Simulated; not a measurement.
**Energy of LuBr along an even scaling of the cell**

System: LuBr (4 atoms in the cell).
Method: Kohn-Sham DFT of a periodic cell, PBE, built-in PAW, no spin polarisation.

The 7 runs differ only in the geometry, by an even scaling of the cell at fixed fractional positions. The structure derives from a Materials Project entry.

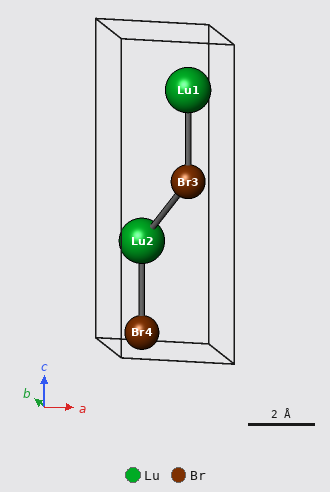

Figure 1. The structure of run 4 (ball-and-stick view of the cell of the calculation, seen slightly off an axis; atoms are numbered from 1 in the order of the input).

**Input of run 4**
```yaml
crystal:
  lattice:
    - [3.6068742112, 0.0, 0.0]
    - [-1.8034371056, 3.1236446952, 0.0]
    - [0.0, 0.0, 9.871749]
  atoms:
    - { symbol: Lu, position: [0.6666666667, 0.3333333333, 0.83099] }
    - { symbol: Lu, position: [0.3333333333, 0.6666666667, 0.33099] }
    - { symbol: Br, position: [0.6666666667, 0.3333333333, 0.544011] }
    - { symbol: Br, position: [0.3333333333, 0.6666666667, 0.044011] }
hamiltonian:
  xc: pbe
  pseudopotentials: { kind: paw }
kpoints:
  mp_grid: { grid: [9, 9, 3] }
scf:
  occupations: { method: fermi_dirac, width: 0.05 }
output:
  forces: true
  stress: true
  eigenvalues: true
```

Command:
```bash
dft run input.yaml --threads 2 --pin off --max-ram 5120MiB --backend cpu --events-out ev --progress --plain --runs-dir out
```

Lattice vectors (Å) and fractional positions of run 4:
```
   3.606874    0.000000    0.000000
  -1.803437    3.123645    0.000000
   0.000000    0.000000    9.871749
Lu  0.666667  0.333333  0.830990
Lu  0.333333  0.666667  0.330990
Br  0.666667  0.333333  0.544011
Br  0.333333  0.666667  0.044011
```

Run 2 differs from it as follows:
```diff
-    - [3.6068742112, 0.0, 0.0]
-    - [-1.8034371056, 3.1236446952, 0.0]
-    - [0.0, 0.0, 9.871749]
+    - [3.5581266921, 0.0, 0.0]
+    - [-1.7790633461, 3.0814281053, 0.0]
+    - [0.0, 0.0, 9.7383306314]
```

**Results, with one run withheld**

```tsv
run	volume per atom (Å³)	free energy per atom, from the lowest run given (meV)	pressure (GPa)
1	26.137	15.98	3.11
2	26.693	?	?
3	27.249	1.94	1.01
4	27.805	0.00	0.12
5	28.361	1.00	−0.68
6	28.917	4.62	−1.40
7	29.474	10.60	−2.04
```

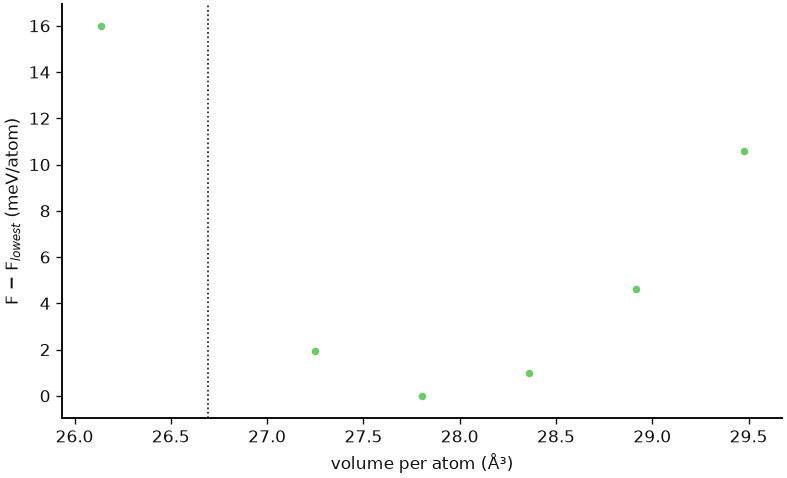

Figure 2. Free energy per atom of the runs given; the dotted line marks run 2.

What should run 2 give?

A cubic polynomial in V^(−2/3) (the Birch–Murnaghan form), fitted to the 6 runs given, misses them by under 0.01 meV per atom. With x = V^(−2/3) − 0.10857 Å⁻², it reads F = −0.0030142 − 245.84 x + 6.8787e+05 x² + 1.5463e+06 x³ (meV per atom). At run 2 it gives 7.14 meV per atom, and the run itself gives 7.14. The slope of the fit gives a pressure −dF/dV of 2.00 GPa there, and the run prints 2.00 GPa. The fit has its minimum at 27.885 Å³ per atom, where V d²F/dV² gives 41.6 GPa. Cell shape and fractional positions are held, so this is the stiffness under even scaling; the relaxed bulk modulus wasn't computed.

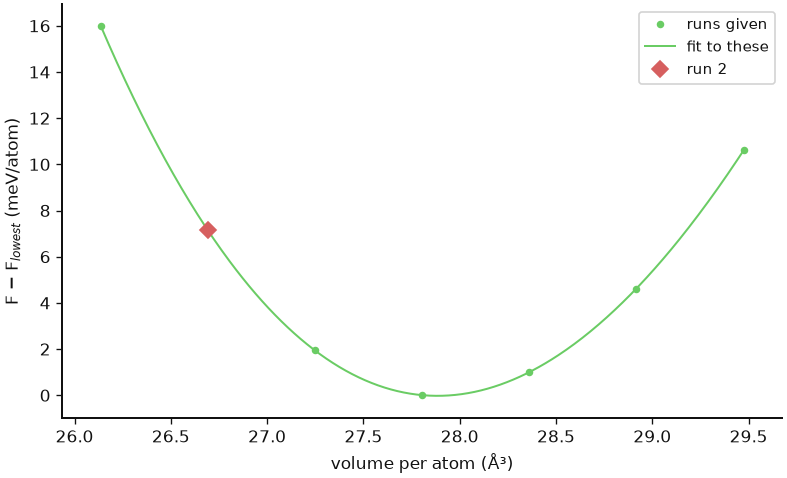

Figure 3. The fit and the withheld run.

**Output, shortened to warnings, some set-up lines, iterations and results (run 2)**
```
Basis set: ecut = 420 eV, 2043 PW (Γ), exchange–correlation on 48×48×144 points (8 copies of the dense FFT grid, shifted against one another)
Symmetry: 12 space group operations
k-points: 24 of 243 (time reversal used)
Initial density: superposition of atomic densities (neutral atoms: chi_scale 0, normalization atom), corrected by the library's trained network
[...]
SCF iter   1: F=—  HF=-35034.752376 eV  |F-HF|=—  |Δ(HF+E_count)|=         —  Δρ=2.80e-3  dr2=5.87e-3  ethr=1.77e-3  ⟨swp⟩=7.8  Hψ=4564  notcnv=0  defer=1
SCF iter   2: F=—  HF=-35034.747413 eV  |F-HF|=—  |Δ(HF+E_count)|=   4.96e-3  Δρ=1.89e-3  dr2=2.99e-3  ethr=9.17e-6  ⟨swp⟩=3.2  Hψ=2747  notcnv=0  defer=13
SCF iter   3: F=—  HF=-35034.747394 eV  |F-HF|=—  |Δ(HF+E_count)|=   1.93e-5  Δρ=6.44e-4  dr2=5.18e-4  ethr=4.67e-6  ⟨swp⟩=2.0  Hψ=1578  notcnv=0  defer=13
SCF iter   4: F=—  HF=-35034.747619 eV  |F-HF|=—  |Δ(HF+E_count)|=   2.26e-4  Δρ=4.83e-4  dr2=1.43e-4  ethr=8.09e-7  ⟨swp⟩=3.4  Hψ=2419  notcnv=0  defer=13
SCF iter   5: F=—  HF=-35034.747455 eV  |F-HF|=—  |Δ(HF+E_count)|=   1.64e-4  Δρ=3.02e-4  dr2=4.31e-5  ethr=2.24e-7  ⟨swp⟩=3.0  Hψ=1999  notcnv=0  defer=13
SCF iter   6: F=—  HF=-35034.747491 eV  |F-HF|=—  |Δ(HF+E_count)|=   3.60e-5  Δρ=5.35e-5  dr2=2.28e-6  ethr=6.74e-8  ⟨swp⟩=2.0  Hψ=1599  notcnv=0  defer=13
SCF iter   7: F=—  HF=-35034.747492 eV  |F-HF|=—  |Δ(HF+E_count)|=   6.57e-7  Δρ=2.79e-5  dr2=3.48e-7  ethr=3.56e-9  ⟨swp⟩=2.3  Hψ=1710  notcnv=0  defer=13
SCF iter   8: F=-35034.747492 eV  HF=-35034.747492 eV  |F-HF|=2.66e-9  |Δ(HF+E_count)|=   3.46e-8  Δρ=4.79e-6  dr2=1.79e-8  ethr=1.56e-10  ⟨swp⟩=12.7  Hψ=6890  notcnv=0
SCF 1 converged in 8 iterations: F = -35034.747492 eV  dr2 = 1.79e-8
SCF converged after 8 iterations
Free energy (F): -35034.747492 eV
Harris-Foulkes:  -35034.747492 eV  (|F-HF|=2.66e-9)
Internal energy: -35034.736683 eV  (E = F + TS)
E sigma→0 (E₀):  -35034.742088 eV
Entropy (-TS):   -0.010809 eV (-2.702 meV/atom)
Fermi energy:    11.594793 eV
--- Per-component energies (eV) ---
  E_band       = -128.349494
  E_kinetic    = 1103.593006
  E_local      = -15756.325947  (includes V_loc(G=0)·N_el)
  E_nonlocal   = 1295.099192
  E_hartree    = 6635.406936
  E_xc         = -965.467618
  E_vxc        = -724.049613  (∫ρ·V_xc dr)
  E_paw        = -19241.728025  (= ΣΔE_a)
  E_vpaw       = 682.525148  (= ΣTr[D̂ρ^β])
  E_aug_tail   = 0.000078  (compensation charges beyond the density's cutoff)
  E_ewald      = -8105.314306
  E_smearing   = -0.010809  (= −TS)
  E_closure    = -0.000000  (closes the sum)
  Σ components = -35034.747492   (vs F -35034.747492, Δ=0.00e0)
--- Forces (eV/Å), atoms counted from 1 ---
  atom   1  Lu    -0.00000000     0.00000000    -0.02516391
  atom   2  Lu     0.00000000    -0.00000000    -0.02516391
  atom   3  Br     0.00000000    -0.00000000     0.02504879
  atom   4  Br    -0.00000000     0.00000000     0.02504879
  max |Σ_I F_I| component: 2.30e-4 eV/Å
--- Stress (GPa, compression-positive) ---
        1.664181      -0.000000       0.000000
       -0.000000       1.664181       0.000000
        0.000000      -0.000000       2.679997
  P = ⅓ Tr σ = 2.0028 GPa (20.028 kbar)
```

Timing: 7 timed runs behind this (PBE single point; inputs of 4 atoms) took 5 to 5.7 s of wall time each (median 5.4 s), on 2 threads of Arm Neoverse V2. The hosts were shared, and the program was a development build.
